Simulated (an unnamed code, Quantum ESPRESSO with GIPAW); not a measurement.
**29Si and 17O NMR of SiO2, calculated**

Aim: the magnetic shielding tensor of every site in SiO2 and the field gradients at its nuclei.

Method: DFT, PBEsol, plane-wave PAW (pslibrary 1.0.0 recipes), scalar-relativistic, GIPAW; a patched development version of the program, in Quantum ESPRESSO with GIPAW 8.0dev (patched build).

**1. The structure**

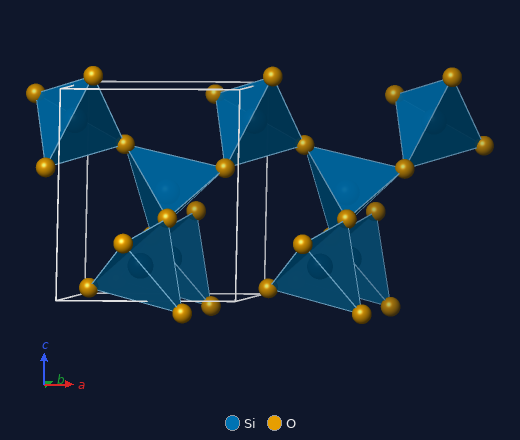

The cell as given, slightly off an axis (silicon blue, oxygen orange). 2×1×1 cells are drawn. Some periodic images of atoms are drawn too.

The cell is an entry of the Crystallography Open Database; it need not be the form that is stable at ambient conditions.

This structure had its atoms relaxed beforehand (DFT, PBEsol, plane-wave PAW (pslibrary 1.0.0 recipes), Quantum ESPRESSO with GIPAW), starting from the database entry, since shieldings follow bond lengths closely.

**2. Self-consistent run**

The shielding is a linear response of the occupied states, which this run provides. It is converged far beyond what an energy needs, since the response uses the wavefunctions themselves. No empty states are asked for: the response is solved without them. The mesh has a spacing of 0.39 Å⁻¹ at most. The PAW files were made with ld1.x from the pslibrary 1.0.0 recipes, with GIPAW reconstruction switched on.

File scf.in:

```
&control
  calculation = 'scf'
  prefix = 'x'
  outdir = './tmp/'
  pseudo_dir = './'
/
&system
  ibrav = 0
  nat = 9
  ntyp = 2
  ecutwfc = 55
  ecutrho = 330
  nbnd = 24
/
&electrons
  conv_thr = 1.0d-10
  mixing_beta = 0.7
  electron_maxstep = 100
/
ATOMIC_SPECIES
  Si 28.085 Si.pbesol-n-kjpaw_psl.1.0.0-gipaw.UPF
  O 15.999 O.pbesol-n-kjpaw_psl.1.0.0-gipaw.UPF
CELL_PARAMETERS angstrom
  4.25738169 -2.45850134 0.00000000
  4.25738169 2.45850134 0.00000000
  0.00000000 0.00000000 5.40700000
ATOMIC_POSITIONS crystal
  Si -0.00018453 0.53330424 0.83339397
  Si 0.53316422 0.46683578 0.50000000
  Si 0.46669576 0.00018453 0.16660603
  O 0.72673233 0.86175207 0.94724236
  O 0.41127008 0.72735891 0.28098086
  O 0.13824793 0.27326767 0.05275764
  O 0.58898135 0.13849824 0.38560833
  O 0.86150176 0.41101865 0.61439167
  O 0.27264109 0.58872992 0.71901914
K_POINTS automatic
  4 4 3 0 0 0
```

The run is started by

```sh
> mpirun -np 4 pw.x -nk 4 -in scf.in > scf.out
```

Log:

```text
using ibrav=0 with symmetry is DISCOURAGED, use correct ibrav instead

     bravais-lattice index     =            0
     lattice parameter (alat)  =       9.2904  a.u.
     unit-cell volume          =     763.8288 (a.u.)^3
     number of atoms/cell      =            9
     number of atomic types    =            2
     number of electrons       =        48.00
     number of Kohn-Sham states=           24
     kinetic-energy cutoff     =      55.0000  Ry
     charge density cutoff     =     330.0000  Ry
     scf convergence threshold =      1.0E-10
     mixing beta               =       0.7000
     number of iterations used =            8  plain     mixing
     Exchange-correlation= SLA-PW-PSX-PSC
                           (   1   4  10   8   0   0   0)
[...]
Si                4.00    28.08500     Si( 1.00)
     O                 6.00    15.99900     O ( 1.00)

      2 Sym. Ops. (no inversion) found
[...]
number of k points=    17
[...]
Dense  grid:    77211 G-vectors     FFT dimensions: (  54,  54,  60)

     Smooth grid:    41997 G-vectors     FFT dimensions: (  45,  45,  50)

     Check: negative core charge=   -0.000003

     Initial potential from superposition of free atoms

     starting charge      47.9984, renormalised to      48.0000
     Starting wfcs are   36 randomized atomic wfcs

     Self-consistent Calculation

     iteration #  1     ecut=    55.00 Ry     beta= 0.70
     Davidson diagonalization with overlap
     ethr =  1.00E-02,  avg # of iterations =  2.0

     total energy              =    -382.85950822 Ry
     estimated scf accuracy    <       2.79474361 Ry

     iteration #  2     ecut=    55.00 Ry     beta= 0.70
     Davidson diagonalization with overlap
     ethr =  5.82E-03,  avg # of iterations =  6.4

     total energy              =    -384.66494929 Ry
     estimated scf accuracy    <       1.10314208 Ry

     iteration #  3     ecut=    55.00 Ry     beta= 0.70
     Davidson diagonalization with overlap
     ethr =  2.30E-03,  avg # of iterations =  2.4

     total energy              =    -384.59976215 Ry
     estimated scf accuracy    <       0.32874390 Ry

[...]
total energy              =    -384.89082986 Ry
[...]
iteration # 28     ecut=    55.00 Ry     beta= 0.70
     Davidson diagonalization with overlap
     ethr =  2.10E-12,  avg # of iterations =  6.6

     total energy              =    -384.89082986 Ry
     estimated scf accuracy    <          5.2E-10 Ry

     iteration # 29     ecut=    55.00 Ry     beta= 0.70
     Davidson diagonalization with overlap
     ethr =  1.08E-12,  avg # of iterations =  1.9

     End of self-consistent calculation
     [one-electron energies left out]

!    total energy              =    -384.89082986 Ry
     total all-electron energy =     -2638.211062 Ry
     estimated scf accuracy    <          8.1E-11 Ry

     The total energy is the sum of the following terms:
     one-electron contribution =     -98.83064648 Ry
     hartree contribution      =      76.53428099 Ry
     xc contribution           =     -63.59261762 Ry
     ewald contribution        =    -140.31855525 Ry
     one-center paw contrib.   =    -158.68329151 Ry

     convergence has been achieved in  29 iterations
[...]
JOB DONE.
```

Run time: 80 s. Hardware: 4 MPI ranks of Arm Neoverse V1, shared host; peak memory 0.68 GiB; 5.4 min of CPU time.

It converged in 29 cycles to an estimated accuracy of 8e-11 Ry, on 17 irreducible k-points.

**3. Shieldings**

A uniform field breaks periodicity, so gipaw.x applies it as a wave of small q and takes the limit. It solves for the first-order states, builds the induced current and gets the field at each nucleus by Biot–Savart; the PAW spheres add what the smooth waves miss near the nuclei. pawproj makes the reconstruction use the PAW data sets' own projectors.

File nmr.in:

```
&inputgipaw
  job = 'nmr'
  prefix = 'x'
  tmp_dir = './tmp/'
  restart_mode = 'from_scratch'
  verbosity = 'low'
  q_gipaw = 0.01
  spline_ps = .true.
  conv_threshold = 1.0d-11
  use_nmr_macroscopic_shape = .false.
  pawproj(1) = .true.
  pawproj(2) = .true.
/
```

The run is started by

```sh
> mpirun -np 4 gipaw.x -in nmr.in > nmr.out
```

Log:

```text
[banner, memory and clock lines left out]
[a note of our patched build left out]

     Parallelizing q-star over 1 images

     IMPORTANT: XC functional enforced from input :
     Exchange-correlation= PBESOL
                           (   1   4  10   8   0   0   0)
     Any further DFT definition will be discarded
     Please, verify this is what you really want

     Check: negative core charge=   -0.000003
[...]
alpha_pv=     38.5510 eV

     spline_ps is .false., expect some extrapolation errors

     q-space interpolation up to    66.00 Rydberg

     GIPAW job: nmr
     NMR macroscopic correction: no
[...]
Computing the magnetic susceptibility     isolve=0    ethr=  0.1000E-10
     Starting from scratch
     k-point #    1 of    17      pool #  1    cpu time:       1.1
[...]
End of magnetic susceptibility calculation

     f-sum rule (1st term):
           -45.2244         -0.0000          0.0000
            -0.0000        -45.2246         -0.0000
             0.0000         -0.0000        -45.2267

     f-sum rule (2nd term):
            -1.0390          0.0000         -0.0000
            -0.0000         -1.0389          0.0000
            -0.0000          0.0000         -1.0369

     f-sum rule (should be   -46.2605):
           -46.2634         -0.0000          0.0000
            -0.0000        -46.2634          0.0000
             0.0000          0.0000        -46.2636

[... susceptibilities left out ...]
     Contributions to the NMR chemical shifts: -------------------------------

     Macroscopic shape contribution in ppm:                    0.00
             0.0000          0.0000          0.0000
             0.0000          0.0000          0.0000
             0.0000          0.0000          0.0000

     Core contribution in ppm:

     Atom  1  Si  pos: (  0.461672  0.266785  0.916585)  core sigma:         836.91
     Atom  2  Si  pos: (  0.865981 -0.033169  0.549911)  core sigma:         836.91
     Atom  3  Si  pos: (  0.404310 -0.233291  0.183237)  core sigma:         836.91
     Atom  4  O   pos: (  1.375598  0.067520  1.041798)  core sigma:         270.50
     Atom  5  O   pos: (  0.986031  0.158069  0.309029)  core sigma:         270.50
     Atom  6  O   pos: (  0.356365  0.067520  0.058024)  core sigma:         270.50
     Atom  7  O   pos: (  0.629984 -0.225276  0.424100)  core sigma:         270.50
     Atom  8  O   pos: (  1.101979 -0.225276  0.675721)  core sigma:         270.50
     Atom  9  O   pos: (  0.745931  0.158069  0.790793)  core sigma:         270.50

     Bare contribution in ppm:

     Atom  1  Si  pos: (  0.461672  0.266785  0.916585)  bare sigma:         -27.60
[...]
Atom  2  Si  pos: (  0.865981 -0.033169  0.549911)  bare sigma:         -27.60
[...]
Atom  3  Si  pos: (  0.404310 -0.233291  0.183237)  bare sigma:         -27.60
[...]
Atom  4  O   pos: (  1.375598  0.067520  1.041798)  bare sigma:          57.13
[...]
Atom  5  O   pos: (  0.986031  0.158069  0.309029)  bare sigma:          57.13
[...]
Atom  6  O   pos: (  0.356365  0.067520  0.058024)  bare sigma:          57.13
[...]
Atom  7  O   pos: (  0.629984 -0.225276  0.424100)  bare sigma:          57.11
[...]
Atom  8  O   pos: (  1.101979 -0.225276  0.675721)  bare sigma:          57.11
[...]
Atom  9  O   pos: (  0.745931  0.158069  0.790793)  bare sigma:          57.13
[...]
Diamagnetic contribution in ppm:

     Atom  1  Si  pos: (  0.461672  0.266785  0.916585)  dia sigma:           1.87
[...]
Atom  2  Si  pos: (  0.865981 -0.033169  0.549911)  dia sigma:           1.87
[...]
Atom  3  Si  pos: (  0.404310 -0.233291  0.183237)  dia sigma:           1.87
[...]
Atom  4  O   pos: (  1.375598  0.067520  1.041798)  dia sigma:          18.46
[...]
Atom  5  O   pos: (  0.986031  0.158069  0.309029)  dia sigma:          18.46
[...]
Atom  6  O   pos: (  0.356365  0.067520  0.058024)  dia sigma:          18.46
[...]
Atom  7  O   pos: (  0.629984 -0.225276  0.424100)  dia sigma:          18.46
[...]
Atom  8  O   pos: (  1.101979 -0.225276  0.675721)  dia sigma:          18.46
[...]
Atom  9  O   pos: (  0.745931  0.158069  0.790793)  dia sigma:          18.46
[...]
Paramagnetic contribution in ppm:

     Atom  1  Si  pos: (  0.461672  0.266785  0.916585)  para sigma:        -384.32
[...]
Atom  2  Si  pos: (  0.865981 -0.033169  0.549911)  para sigma:        -384.28
[...]
Atom  3  Si  pos: (  0.404310 -0.233291  0.183237)  para sigma:        -384.32
[...]
Atom  4  O   pos: (  1.375598  0.067520  1.041798)  para sigma:          60.25
[...]
Atom  5  O   pos: (  0.986031  0.158069  0.309029)  para sigma:          60.26
[...]
Atom  6  O   pos: (  0.356365  0.067520  0.058024)  para sigma:          60.25
[...]
Atom  7  O   pos: (  0.629984 -0.225276  0.424100)  para sigma:          60.21
[...]
Atom  8  O   pos: (  1.101979 -0.225276  0.675721)  para sigma:          60.21
[...]
Atom  9  O   pos: (  0.745931  0.158069  0.790793)  para sigma:          60.26
[...]
Paramagnetic US occ-occ contribution in ppm:

     Atom  1  Si  pos: (  0.461672  0.266785  0.916585)  para_oo sigma:          -3.49
[...]
Atom  2  Si  pos: (  0.865981 -0.033169  0.549911)  para_oo sigma:          -3.49
[...]
Atom  3  Si  pos: (  0.404310 -0.233291  0.183237)  para_oo sigma:          -3.49
[...]
Atom  4  O   pos: (  1.375598  0.067520  1.041798)  para_oo sigma:          -2.16
[...]
Atom  5  O   pos: (  0.986031  0.158069  0.309029)  para_oo sigma:          -2.16
[...]
Atom  6  O   pos: (  0.356365  0.067520  0.058024)  para_oo sigma:          -2.16
[...]
Atom  7  O   pos: (  0.629984 -0.225276  0.424100)  para_oo sigma:          -2.16
[...]
Atom  8  O   pos: (  1.101979 -0.225276  0.675721)  para_oo sigma:          -2.16
[...]
Atom  9  O   pos: (  0.745931  0.158069  0.790793)  para_oo sigma:          -2.16
[...]
Paramagnetic US L_R Q_R contribution in ppm:

     Atom  1  Si  pos: (  0.461672  0.266785  0.916585)  para_lq sigma:           1.98
[...]
Atom  2  Si  pos: (  0.865981 -0.033169  0.549911)  para_lq sigma:           1.98
[...]
Atom  3  Si  pos: (  0.404310 -0.233291  0.183237)  para_lq sigma:           1.98
[...]
Atom  4  O   pos: (  1.375598  0.067520  1.041798)  para_lq sigma:        -202.81
[...]
Atom  5  O   pos: (  0.986031  0.158069  0.309029)  para_lq sigma:        -202.81
[...]
Atom  6  O   pos: (  0.356365  0.067520  0.058024)  para_lq sigma:        -202.81
[...]
Atom  7  O   pos: (  0.629984 -0.225276  0.424100)  para_lq sigma:        -202.80
[...]
Atom  8  O   pos: (  1.101979 -0.225276  0.675721)  para_lq sigma:        -202.80
[...]
Atom  9  O   pos: (  0.745931  0.158069  0.790793)  para_lq sigma:        -202.81
[...]
Total NMR chemical shifts in ppm: ---------------------------------------
     (adopting the Simpson convention for anisotropy and asymmetry)-----------

     Atom  1  Si  pos: (  0.461672  0.266785  0.916585)  Total sigma:         425.35
           426.3810         -0.2355          4.4582
            -0.3020        426.7271         -7.8723
            -7.2745         12.6008        422.9418

     Si      1    anisotropy:     -5.74    eta:    0.5371
[...]
Atom  2  Si  pos: (  0.865981 -0.033169  0.549911)  Total sigma:         425.39
           426.9192          0.0000         -8.9237
             0.0000        426.2577          0.0000
            14.5586         -0.0000        422.9929

     Si      2    anisotropy:     -5.80    eta:    0.5513
[...]
Atom  3  Si  pos: (  0.404310 -0.233291  0.183237)  Total sigma:         425.35
[... its tensor is left out ...]
     Atom  4  O   pos: (  1.375598  0.067520  1.041798)  Total sigma:         201.37
           175.8353         -2.0338         -3.8652
            -0.9061        224.9950         33.3677
            -5.2772         33.1844        203.2821

     O       4    anisotropy:     71.96    eta:    0.1389
[...]
Atom  5  O   pos: (  0.986031  0.158069  0.309029)  Total sigma:         201.38
           211.4241         21.4954        -27.0301
            22.6039        189.4374        -20.0232
           -26.1558        -21.1363        203.2767

     O       5    anisotropy:     72.04    eta:    0.1363
[...]
Atom  6  O   pos: (  0.356365  0.067520  0.058024)  Total sigma:         201.37
[... its tensor is left out ...]
     Atom  7  O   pos: (  0.629984 -0.225276  0.424100)  Total sigma:         201.33
           213.9853         21.0391         30.8784
            19.8994        186.7532         13.2794
            31.3884         11.9839        203.2437

     O       7    anisotropy:     71.94    eta:    0.1381
[...]
Atom  8  O   pos: (  1.101979 -0.225276  0.675721)  Total sigma:         201.33
[... its tensor is left out ...]
     Atom  9  O   pos: (  0.745931  0.158069  0.790793)  Total sigma:         201.38
[... its tensor is left out ...]
```

Run time: 6.9 min. Hardware: 4 MPI ranks; peak memory 0.41 GiB.

The f-sum rule is met to 0.0031 of 46.3 (0.007 %). Converged shieldings require that this miss be small, but a small miss does not prove them.

From the symmetric part of each tensor, with principal values σ11 ≤ σ22 ≤ σ33: σ_iso is their mean, the span is σ33 − σ11 and the skew 3(σ_iso − σ22)/span. (gipaw.x prints an anisotropy in another convention.)

```tsv
site	atom no.	atoms in cell	σ_iso (ppm)	span (ppm)	skew
Si(1)	1	2	425.4	6.8	-0.39
Si(2)	2	1	425.4	6.9	-0.38
O(1)	4	2	201.4	75.3	0.82
O(2)	5	2	201.4	75.3	0.83
O(3)	7	2	201.3	75.3	0.82
```

The macroscopic shape term is switched off. For a spherical sample the valence susceptibility of this run would add about 8 ppm to every site, a rough estimate, since the susceptibility converges slowly and lacks part of the PAW terms. Differences within the crystal don't depend on it, but shieldings of different compounds can't be compared to better than a few ppm without it.

In this run the largest span is that of O(2) (site symmetry 1), with principal values 174.1, 180.6 and 249.4 ppm.

[end of part 1 of 2]

[Banner, clock, file and message-heading lines were taken out of the pw.x and gipaw.x logs.]

[Logs are printed without paths, hosts, clocks, repeated set-up lines and the standing remarks that a program may print on its own settings, such as how far it seeks lower states.]

[Hosts, paths, dates, database ids (printed as entryN), source tags and the programs' standing remarks are cut or masked in the printed files.]

[Where no reference line passes its bar on scatter, no shift is given, so a measured shift of this compound may stand uncompared.]
